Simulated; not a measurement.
## Electronic structure of SrHfN$_{2}$ in real space

The calculation's input:

```
crystal:
  lattice:
    - [1.67836310559, 0.96900339081, 5.9220280018]
    - [-1.67836310559, 0.96900339081, 5.9220280018]
    - [0.0, -1.93800678162, 5.9220280018]
  atoms:
    - { symbol: Sr, position: [0.0, 0.0, 0.0] }
    - { symbol: Hf, position: [0.5, 0.5, 0.5] }
    - { symbol: "N", position: [0.232632, 0.232632, 0.232632] }
    - { symbol: "N", position: [0.767368, 0.767368, 0.767368] }
kpoints:
  mp_grid: { grid: [10, 10, 10] }
scf:
  occupations: { method: fermi_dirac, width: 0.05 }
hamiltonian:
  xc: pbesol
  pseudopotentials: { kind: paw }
relax:
  f_tol: 0.002
  max_steps: 80
  cell: {}
output:
  forces: true
  stress: true
  write_density: true
  write_potential: true
  elf: true
  volumetric_format: npy
```

Run with:

```sh
dft run input.yaml --threads 1 --pin off --max-ram 3072MiB --backend cpu --events-out ev --progress --plain --runs-dir out
```

Below, planes, directions and counts refer to the conventional cell (a = 3.32 Å, b = 3.32 Å, c = 17.58 Å, α = 90.00°, β = 90.00°, γ = 120.00°).

The fields are those of the run's last geometry, not of the input's.

Space group R-3m; a structure from a database of computed crystals, not necessarily the ambient phase.

These are results of DFT, PBEsol, PAW with the program's default frozen-core files, scalar-relativistic; relaxation of cell and atoms, not measurements.

In a PAW calculation such maps are meaningful between the atoms, not at the nuclei.

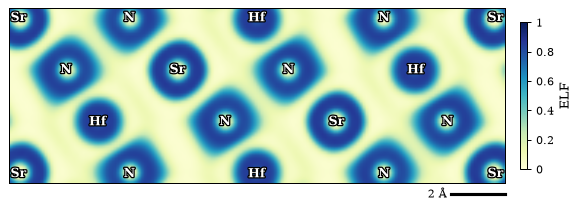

Figure 1. Electron localisation function on the (110) plane of the conventional cell.

**Read the bonding off the picture.**

- The section cuts through Sr, Hf and N sites.
- Hf–N (2.24 Å): the ELF peaks at about 0.80 in the valence shell of N, 0.7 Å from its nucleus, and is about 0.20 at the midpoint; no localised pair shows between them.
- Sr–N (2.60 Å): the ELF peaks at about 0.80 in the valence shell of N, 0.7 Å from its nucleus, and drops to about 0.10 between the two atoms: a largely ionic contact.
- The features right at Sr and Hf lie inside the PAW spheres, where the map follows smoothed inner orbitals and isn't to be read closely.

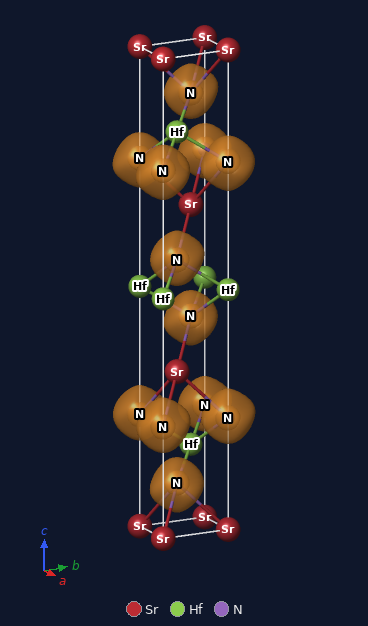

Figure 2. Isosurface of the ELF at 0.7 (orange), seen slightly off an axis. Only the valence region is drawn (cores and ρ < 0.01 e/Å³ removed). Sticks mark near contacts.

**Describe the localisation domains.**

The surface consists of six regions wrapped around N (the valence shell of each), counted in one cell of 12 atoms. Regions shared between cells count once.

Run time: the PBEsol relaxation behind this (4 atoms in its input) took 57 s (wall time) on one thread of Intel Xeon Platinum 8488C (Sapphire Rapids), with a peak memory of 0.52 GiB. The host was shared, so the time is rough. The program was a development build.
